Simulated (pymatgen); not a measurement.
# Sr₂Ti₂O₅: X-ray and neutron lines compared

Sr₂Ti₂O₅, orthorhombic, space group Ima2 (No. 46); a = 15.841 Å, b = 5.677 Å and c = 5.649 Å (computed by DFT). Both patterns were computed from this one structure by kinematic theory, for Cu Kα₁ radiation (1.5406 Å) and neutrons of 1.622 Å (nuclear scattering alone). The axis Q = 4π sin θ/λ doesn’t depend on the wavelength, so lines of the same planes stand at the same place.

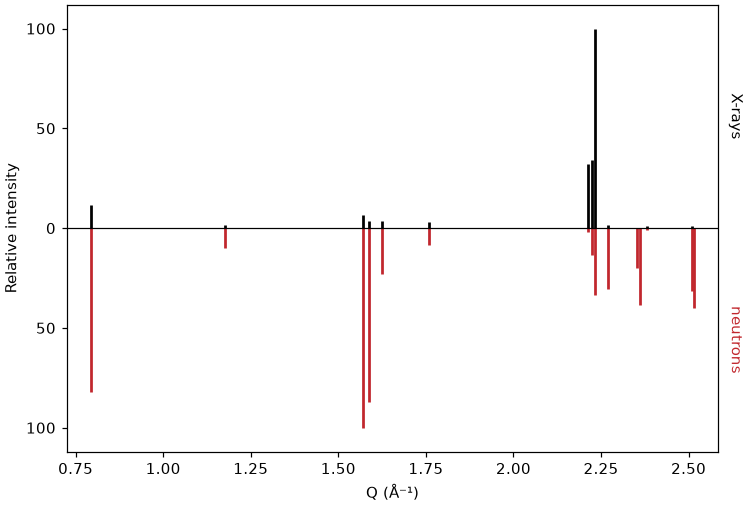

In the range that both cover, (411) (d = 2.816 Å) is the strongest line with X-rays and (011) (d = 4.005 Å) with neutrons. (011) goes from 7 % with X-rays to 100 % with neutrons. (411) goes from 100 % with X-rays to 34 % with neutrons. X-rays scatter from electrons, so Sr with 38 of them outweighs O with 8, and the atoms' scattering falls off towards high Q. Neutrons scatter from nuclei, without such a fall-off, and with scattering lengths that have nothing to do with the number of electrons: 7.0 fm for Sr, −3.4 fm for Ti and 5.8 fm for O. The negative sign of Ti means a phase opposite to that of the other nuclei. The X-ray pattern was computed with B factors of 0.7 to 1.2 Å², the neutron pattern with the atoms at rest. Both patterns are scaled to their strongest line in the range shown; lines under about 1 % are missing. The structure is taken as given: this run doesn't tell whether it is the form that the compound takes at room conditions.

What the underlying runs cost (pymatgen, Sr2Ti2O5), all on 1 thread of Arm Neoverse N1, shared host:

| run | wall time |
| --- | --- |
| X-ray powder pattern | 2.6 s |
| neutron powder pattern | 3 s |
